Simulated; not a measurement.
Run report: NaSi$_{2}$BH$_{2}$O$_{7}$, geometry relaxation (part 1 of 3)

NaSi$_{2}$BH$_{2}$O$_{7}$ (P2₁, 26 atoms in the cell), computed with DFT, PBE, plane-wave PAW, default files, scalar-relativistic, no spin polarisation.

The structure derives from an entry of the Crystallography Open Database. It belongs to a series of runs on one base structure; here: ions relaxed at fixed cell.

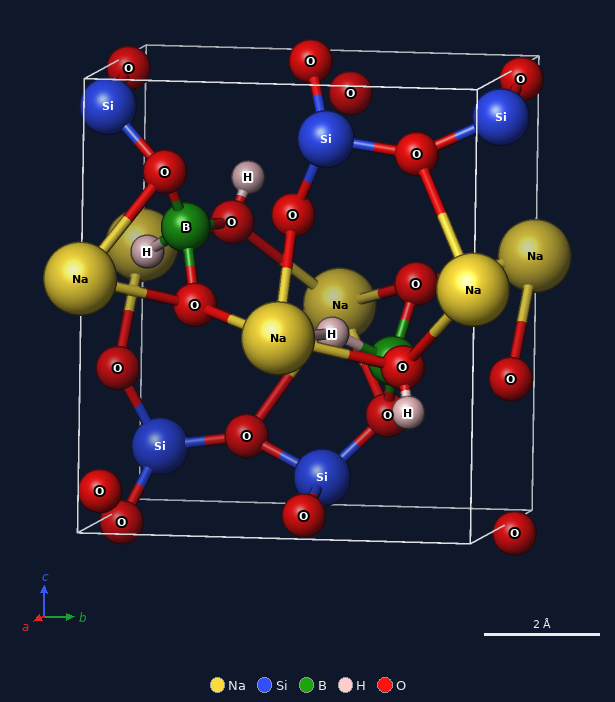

**Figure 1.** The starting structure (ball-and-stick view of the cell of the calculation, seen slightly off an axis).

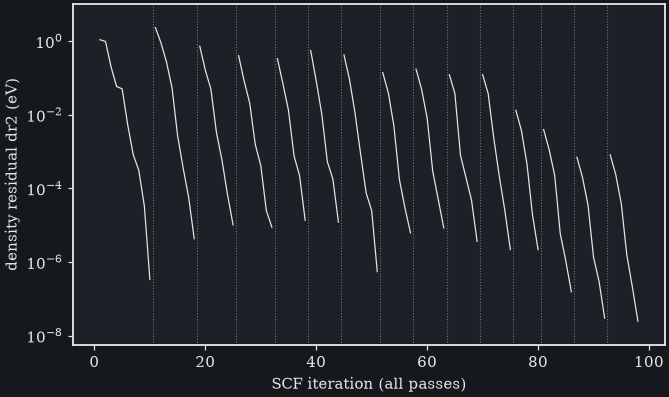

**Figure 2.** Convergence of the self-consistent field: density residual dr2 against the SCF iteration. The dotted lines part the SCF passes of the relaxation: geometry steps, rejected trials and re-solves on a re-selected basis. The 15 passes take 5 to 10 iterations each, 98 in all.

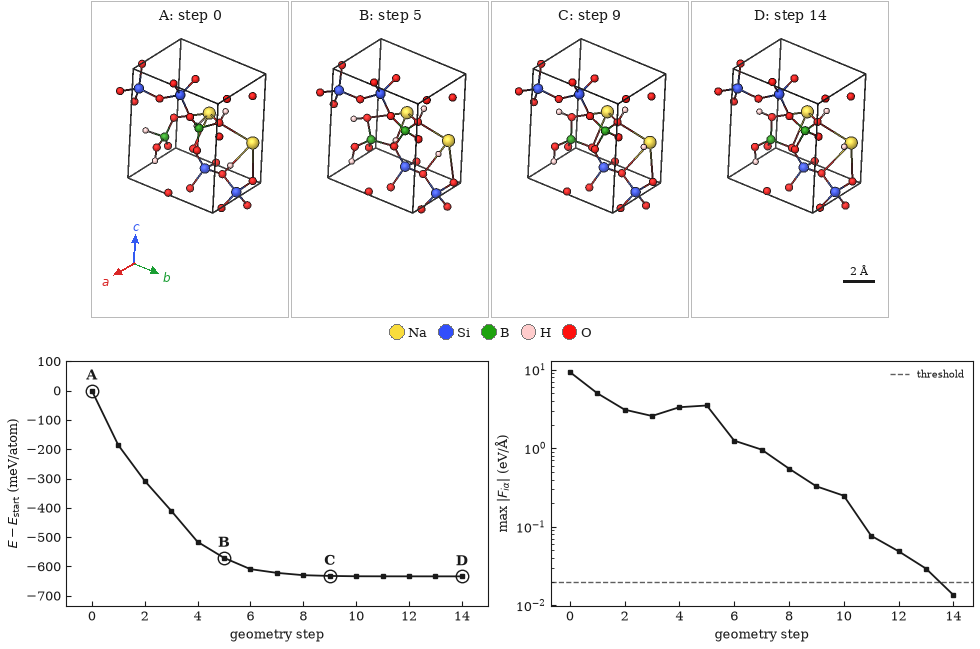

**Figure 3.** Frames of the relaxation (ball-and-stick view of the cell of the calculation (origin shifted), with bonded neighbours outside it, seen at an oblique angle) above the curves, on which the letters mark them (the first geometry is step 0 here and step 1 in the log).

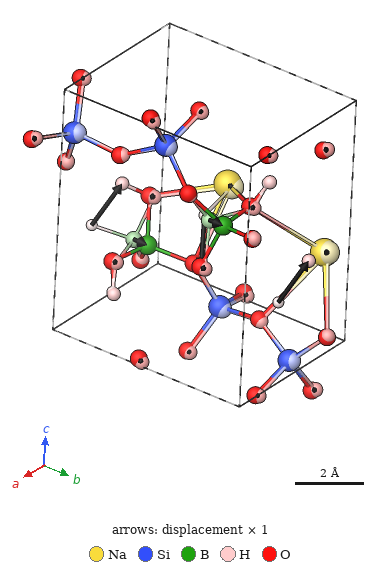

**Figure 4.** Start (faint) and end (solid) with the displacements as black arrows, at true length (ball-and-stick view of the cell of the calculation (origin shifted), with bonded neighbours outside it, seen at an oblique angle). The largest moves, 1.56 Å, are those of H11 and H12. Largest moves by element: H 1.56 Å, B 0.52 Å, O 0.17 Å, Na 0.16 Å, Si 0.11 Å. The cell doesn't change. Among the contacts that change: Na1–H12 2.017 → 3.184 Å, H11–O25 2.009 → 0.982 Å, B7–H12 1.365 → 2.020 Å, B7–O19 2.098 → 1.508 Å. New bonds form: B7–O19 (2.10 → 1.51 Å), B8–O20 (2.10 → 1.51 Å), H11–O25 (2.01 → 0.98 Å), H12–O26 (2.01 → 0.98 Å). Bonds break: B7–H12 (1.37 → 2.02 Å), B8–H11 (1.37 → 2.02 Å), Na1–H12 (2.02 → 3.18 Å), Na2–H11 (2.02 → 3.18 Å). Among the angles that change: Na2–O24–B8 105.8° → 130.0°, Na2–O26–B7 122.9° → 101.1°, Na1–O26–B7 83.1° → 102.2°. The space group stays P2_1 (No. 4). Over 14 geometry steps the energy falls by 634 meV per atom. Largest force component: 9.3 eV/Å at the start, 0.014 eV/Å at the end. (Atoms are counted from 1 in the order of the input.)

The input and output of the run follow.

**The input**
```yaml
crystal:
  lattice:
    - [4.9054, 0.0, 0.0]
    - [0.0, 7.0657, 0.0]
    - [-0.5498059896, 0.0, 7.9624405388]
  atoms:
    - { symbol: Na, position: [0.0188, 0.0, 0.561] }
    - { symbol: Na, position: [0.9812, 0.5, 0.439] }
    - { symbol: Si, position: [0.78793, 0.58429, 0.86535] }
    - { symbol: Si, position: [0.21207, 0.08429, 0.13465] }
    - { symbol: Si, position: [0.68947, 0.01329, 0.9166] }
    - { symbol: Si, position: [0.31053, 0.51329, 0.0834] }
    - { symbol: B, position: [0.6016, 0.2016, 0.6486] }
    - { symbol: B, position: [0.3984, 0.7016, 0.3514] }
    - { symbol: H, position: [0.231, 0.301, 0.733] }
    - { symbol: H, position: [0.769, 0.801, 0.267] }
    - { symbol: H, position: [0.584, 0.576, 0.422] }
    - { symbol: H, position: [0.416, 0.076, 0.578] }
    - { symbol: O, position: [0.7508, 0.8097, 0.8349] }
    - { symbol: O, position: [0.2492, 0.3097, 0.1651] }
    - { symbol: O, position: [0.1069, 0.539, 0.9149] }
    - { symbol: O, position: [0.8931, 0.039, 0.0851] }
    - { symbol: O, position: [0.7434, 0.1686, 0.7798] }
    - { symbol: O, position: [0.2566, 0.6686, 0.2202] }
    - { symbol: O, position: [0.6913, 0.489, 0.6886] }
    - { symbol: O, position: [0.3087, 0.989, 0.3114] }
    - { symbol: O, position: [0.3823, 0.0158, 0.9778] }
    - { symbol: O, position: [0.6177, 0.5158, 0.0222] }
    - { symbol: O, position: [0.3047, 0.2739, 0.6396] }
    - { symbol: O, position: [0.6953, 0.7739, 0.3604] }
    - { symbol: O, position: [0.2995, 0.7437, 0.5142] }
    - { symbol: O, position: [0.7005, 0.2437, 0.4858] }
kpoints:
  mp_grid: { grid: [4, 3, 3] }
scf:
  occupations: { method: fermi_dirac, width: 0.02 }
hamiltonian:
  xc: pbe
  pseudopotentials: { kind: paw }
output:
  forces: true
  stress: true
  populations: true
  efg:
    quadrupole_moments_barn: { Na: 0.104, B: 0.04059, H: 0.00285783, O: -0.02558 }
    contact_densities: true
relax:
  f_tol: 0.02
  max_steps: 60
```

Command:
```bash
dft run input.yaml --threads 1 --pin off --max-ram 3072MiB --backend cpu --events-out ev --progress --plain --runs-dir out
```

**What the program printed**
```
Warning: output.stress: scf.convergence.dr2_threshold = 1e-7 eV (the SCF's general default) is looser than the 2.6e-9 eV advised for a printed stress (1e-10 eV for each atom of the cell: 26). What an SCF threshold leaves in a stress goes as its square root, and in the free energy as the threshold itself, and one threshold admits the most on a small cell: of the crystals measured, under no hybrid functional and no lock of the moments, on runs that ended without the residual-converged pass, on stresses that held no estimate of that error, the worst erred by over 100 MPa in a component at 1e-7 eV an atom and by under 5 at 1e-10. Every solve of this run answers to scf.convergence.dr2_threshold, and the tensor of one is reported: a single SCF on the reported geometry and on this run's grids (its basis.xc_grid and basis.ecutrho_ratio typed), with scf.convergence.dr2_threshold at 2.6e-9 eV or tighter, prints it and tightens no other solve. Else set scf.convergence.dr2_threshold to 2.6e-9 eV or tighter. The threshold is an SCF's pass mark: one that does not reach it within its budget of iterations ends unconverged, or closes short of it on a stop that the run arms, and scf.convergence.dr2_threshold's page says what that costs each kind of run
Engine: dft, x86_64-unknown-linux-gnu
Pseudopotentials: kind: paw
Pseudopotential: Na, paw, valence charge 9, recommended cutoff 420 eV (normal), Na.paw
Pseudopotential: Si, paw, valence charge 4, recommended cutoff 420 eV (normal), Si.paw
Pseudopotential: B, paw, valence charge 3, recommended cutoff 420 eV (normal), B.paw
Pseudopotential: H, paw, valence charge 1, recommended cutoff 420 eV (normal), H.paw
Pseudopotential: O, paw, valence charge 6, recommended cutoff 420 eV (normal), O.paw
Functional definition: PBE
  parameter kappa = 0.804
  parameter beta = 0.06672455060314922
  exchange = pbe_x(kappa = kappa, mu = beta*pi^2/3)
  correlation = pbe_c(beta = beta)
Crystal: 26 atoms, lattice volume = 275.979 Å³
Basis set: ecut = 420 eV, 5391 PW (Γ), exchange–correlation on 72×96×108 points (8 copies of the dense FFT grid, shifted against one another)
Bands: 90, of which v1, the nominal top of the filled ones, is band 64 counted from 1 (63 counted from 0)
Symmetry: 2 space group operations
Space group: P21 (ITA 4), of the structure as read, at distance tolerance 6.5e-5 Å
k-points: 14 of 36 (time reversal used)
Non-local potential: Na, projectors of the file, l = 0: 3, l = 1: 2, l = 2: 1
Non-local potential: Si, projectors of the file, l = 0: 2, l = 1: 2, l = 2: 2
Non-local potential: B, projectors of the file, l = 0: 2, l = 1: 2, l = 2: 1
Non-local potential: H, projectors of the file, l = 0: 2, l = 1: 1
Non-local potential: O, projectors of the file, l = 0: 2, l = 1: 2, l = 2: 1
PAW form: soft (Blöchl's): semilocal exchange-correlation on the pseudo side does not see the compensation charge
PAW one-centre angular grid: Na, 110 points (default); XC on 64 Gauss nodes
PAW one-centre angular grid: Si, 110 points (default); XC on 64 Gauss nodes
PAW one-centre angular grid: B, 110 points (default); XC on 64 Gauss nodes
PAW one-centre angular grid: H, 110 points (default); XC on 64 Gauss nodes
PAW one-centre angular grid: O, 110 points (default); XC on 64 Gauss nodes
Initial density: superposition of atomic densities (neutral atoms: chi_scale 0, normalization atom), corrected by the library's trained network
Initial wavefunctions: pseudopotential atomic-orbital guess
Functional: x = pbe(κ = 0.804, μ = 0.2195149727645171), c = pbe(β = 0.06672455060314922)
SCF iter   1: F=—  HF=-13842.625167 eV  |F-HF|=—  |Δ(HF+E_count)|=         —  Δρ=1.90e-2  dr2=1.10e0  ethr=1.77e-3  ⟨swp⟩=6.1  Hψ=5694  notcnv=0  defer=138
preconditioner: auto → Resta (q_TF=auto, 2.400 Å⁻¹)  ε∞=3.0  [insulator: Δε(μ)=0.707 eV  Ē_g=17.791 eV  σ=0.020 eV  W_gap=1.00  n_scr=68 (ndim 8)  ℏωp=24.9 eV  f_vac=0.107  D(μ)=0.00/eV (n_scr^D=0)  ε∞_Penn≈3.0]
SCF iter   2: F=—  HF=-13842.477807 eV  |F-HF|=—  |Δ(HF+E_count)|=   1.47e-1  Δρ=2.00e-2  dr2=9.88e-1  ethr=8.60e-4  ⟨swp⟩=2.4  Hψ=2168  notcnv=0  defer=280
SCF iter   3: F=—  HF=-13842.409054 eV  |F-HF|=—  |Δ(HF+E_count)|=   6.88e-2  Δρ=7.63e-3  dr2=2.02e-1  ethr=7.72e-4  ⟨swp⟩=2.0  Hψ=1661  notcnv=0  defer=280
SCF iter   4: F=—  HF=-13842.377420 eV  |F-HF|=—  |Δ(HF+E_count)|=   3.16e-2  Δρ=4.76e-3  dr2=5.89e-2  ethr=1.58e-4  ⟨swp⟩=2.4  Hψ=1469  notcnv=0  defer=272
SCF iter   5: F=—  HF=-13842.375168 eV  |F-HF|=—  |Δ(HF+E_count)|=   2.25e-3  Δρ=4.12e-3  dr2=5.11e-2  ethr=4.60e-5  ⟨swp⟩=2.1  Hψ=1723  notcnv=0  defer=273
SCF iter   6: F=—  HF=-13842.370233 eV  |F-HF|=—  |Δ(HF+E_count)|=   4.93e-3  Δρ=1.44e-3  dr2=5.42e-3  ethr=3.99e-5  ⟨swp⟩=2.0  Hψ=1109  notcnv=0  defer=273
SCF iter   7: F=—  HF=-13842.370151 eV  |F-HF|=—  |Δ(HF+E_count)|=   8.25e-5  Δρ=4.75e-4  dr2=8.25e-4  ethr=4.23e-6  ⟨swp⟩=2.0  Hψ=1247  notcnv=0  defer=273
SCF iter   8: F=—  HF=-13842.370110 eV  |F-HF|=—  |Δ(HF+E_count)|=   4.05e-5  Δρ=2.95e-4  dr2=3.13e-4  ethr=6.44e-7  ⟨swp⟩=1.4  Hψ=1096  notcnv=0  defer=273
SCF iter   9: F=—  HF=-13842.370077 eV  |F-HF|=—  |Δ(HF+E_count)|=   3.33e-5  Δρ=9.81e-5  dr2=3.39e-5  ethr=2.45e-7  ⟨swp⟩=2.0  Hψ=1437  notcnv=0  defer=273
SCF iter  10: F=-13842.370074 eV  HF=-13842.370074 eV  |F-HF|=5.44e-8  |Δ(HF+E_count)|=   2.81e-6  Δρ=1.08e-5  dr2=3.39e-7  ethr=7.81e-9  ⟨swp⟩=4.3  Hψ=3735  notcnv=0
SCF 1 converged in 10 iterations: F = -13842.370074 eV  dr2 = 3.39e-7
  greatest PAW one-centre occupation: 0.999 electrons in one spin orbital (limit 2), on the Na atom at site 1 (counted from 0), in its partial waves of l = 0
relax step   1: F+E_penalty+E_count = -13842.37007426 eV  Δ(F+E_penalty+E_count) = +0.000e0 eV  max|allowed force component| = 9.329e0 eV/Å  Δτ_max = 0.0000 Å  (10 SCF iters, dr2 threshold 1.00e-5 eV, accepted)
Initial density: handed on by an earlier stage of this run
Initial wavefunctions: those handed on with the density
iter 1 solved again at ethr=1.82e-3 eV; its pass at ethr=3.10e-3 eV (dr2=2.33e0 eV) is discarded
SCF iter   1: F=—  HF=-13847.756424 eV  |F-HF|=—  |Δ(HF+E_count)|=         —  Δρ=3.41e-2  dr2=2.35e0  ethr=1.82e-3  ⟨swp⟩=1.0  Hψ=5206  notcnv=0  defer=203
preconditioner: auto → Resta (q_TF=auto, 2.400 Å⁻¹)  ε∞=3.0  [insulator: Δε(μ)=1.415 eV  Ē_g=17.793 eV  σ=0.020 eV  W_gap=1.00  n_scr=68 (ndim 8)  ℏωp=24.9 eV  f_vac=0.102  D(μ)=0.00/eV (n_scr^D=0)  ε∞_Penn≈3.0]
SCF iter   2: F=—  HF=-13847.373624 eV  |F-HF|=—  |Δ(HF+E_count)|=   3.83e-1  Δρ=2.22e-2  dr2=9.07e-1  ethr=1.82e-3  ⟨swp⟩=3.0  Hψ=1679  notcnv=0  defer=203
SCF iter   3: F=—  HF=-13847.251616 eV  |F-HF|=—  |Δ(HF+E_count)|=   1.22e-1  Δρ=1.14e-2  dr2=2.71e-1  ethr=7.09e-4  ⟨swp⟩=2.5  Hψ=2173  notcnv=0  defer=301
SCF iter   4: F=—  HF=-13847.211532 eV  |F-HF|=—  |Δ(HF+E_count)|=   4.01e-2  Δρ=5.05e-3  dr2=5.41e-2  ethr=2.12e-4  ⟨swp⟩=2.0  Hψ=1113  notcnv=0  defer=301
SCF iter   5: F=—  HF=-13847.202210 eV  |F-HF|=—  |Δ(HF+E_count)|=   9.32e-3  Δρ=1.14e-3  dr2=2.71e-3  ethr=4.23e-5  ⟨swp⟩=2.1  Hψ=2039  notcnv=0  defer=301
SCF iter   6: F=—  HF=-13847.202375 eV  |F-HF|=—  |Δ(HF+E_count)|=   1.65e-4  Δρ=3.56e-4  dr2=3.62e-4  ethr=2.12e-6  ⟨swp⟩=2.9  Hψ=1941  notcnv=0  defer=300
SCF iter   7: F=—  HF=-13847.202437 eV  |F-HF|=—  |Δ(HF+E_count)|=   6.26e-5  Δρ=1.43e-4  dr2=5.64e-5  ethr=7.81e-8  ⟨swp⟩=3.0  Hψ=4628  notcnv=0
SCF iter   8: F=-13847.202461 eV  HF=-13847.202457 eV  |F-HF|=4.63e-6  |Δ(HF+E_count)|=   1.96e-5  Δρ=4.57e-5  dr2=4.32e-6  ethr=4.40e-8  ⟨swp⟩=4.0  Hψ=3612  notcnv=0
SCF 2 converged in 8 iterations: F = -13847.202461 eV  dr2 = 4.32e-6
[... from here on the iterations of each SCF are left out, up to the last one ...]
relax step   2: F+E_penalty+E_count = -13847.20246131 eV  Δ(F+E_penalty+E_count) = -4.832e0 eV  max|allowed force component| = 5.012e0 eV/Å  Δτ_max = 0.1976 Å  (8 SCF iters, dr2 threshold 1.00e-4 eV, accepted)
preconditioner: auto → Resta (q_TF=auto, 2.400 Å⁻¹)  ε∞=3.0  [insulator: Δε(μ)=2.675 eV  Ē_g=17.778 eV  σ=0.020 eV  W_gap=1.00  n_scr=68 (ndim 8)  ℏωp=24.9 eV  f_vac=0.105  D(μ)=0.00/eV (n_scr^D=0)  ε∞_Penn≈3.0]
SCF 3 converged in 7 iterations: F = -13850.373052 eV  dr2 = 1.03e-5
relax step   3: F+E_penalty+E_count = -13850.37305157 eV  Δ(F+E_penalty+E_count) = -3.171e0 eV  max|allowed force component| = 3.095e0 eV/Å  Δτ_max = 0.1957 Å  (7 SCF iters, dr2 threshold 1.00e-4 eV, accepted)
preconditioner: auto → Resta (q_TF=auto, 2.400 Å⁻¹)  ε∞=2.9  [insulator: Δε(μ)=4.058 eV  Ē_g=17.895 eV  σ=0.020 eV  W_gap=1.00  n_scr=68 (ndim 8)  ℏωp=24.9 eV  f_vac=0.110  D(μ)=0.00/eV (n_scr^D=0)  ε∞_Penn≈2.9]
SCF 4 converged in 7 iterations: F = -13853.019049 eV  dr2 = 8.86e-6
relax step   4: F+E_penalty+E_count = -13853.01904854 eV  Δ(F+E_penalty+E_count) = -2.646e0 eV  max|allowed force component| = 2.573e0 eV/Å  Δτ_max = 0.1957 Å  (7 SCF iters, dr2 threshold 1.00e-4 eV, accepted)
preconditioner: auto → Resta (q_TF=auto, 2.400 Å⁻¹)  ε∞=2.9  [insulator: Δε(μ)=4.783 eV  Ē_g=18.149 eV  σ=0.020 eV  W_gap=1.00  n_scr=68 (ndim 8)  ℏωp=24.9 eV  f_vac=0.113  D(μ)=0.00/eV (n_scr^D=0)  ε∞_Penn≈2.9]
SCF 5 converged in 6 iterations: F = -13855.784242 eV  dr2 = 1.37e-5
```

Timing: the run behind this (26 atoms in its input) needed 3.4 min on one thread of Intel Xeon 6975P-C (Granite Rapids), with a peak memory of 0.72 GiB. The host was shared with other jobs. The program was a development build.
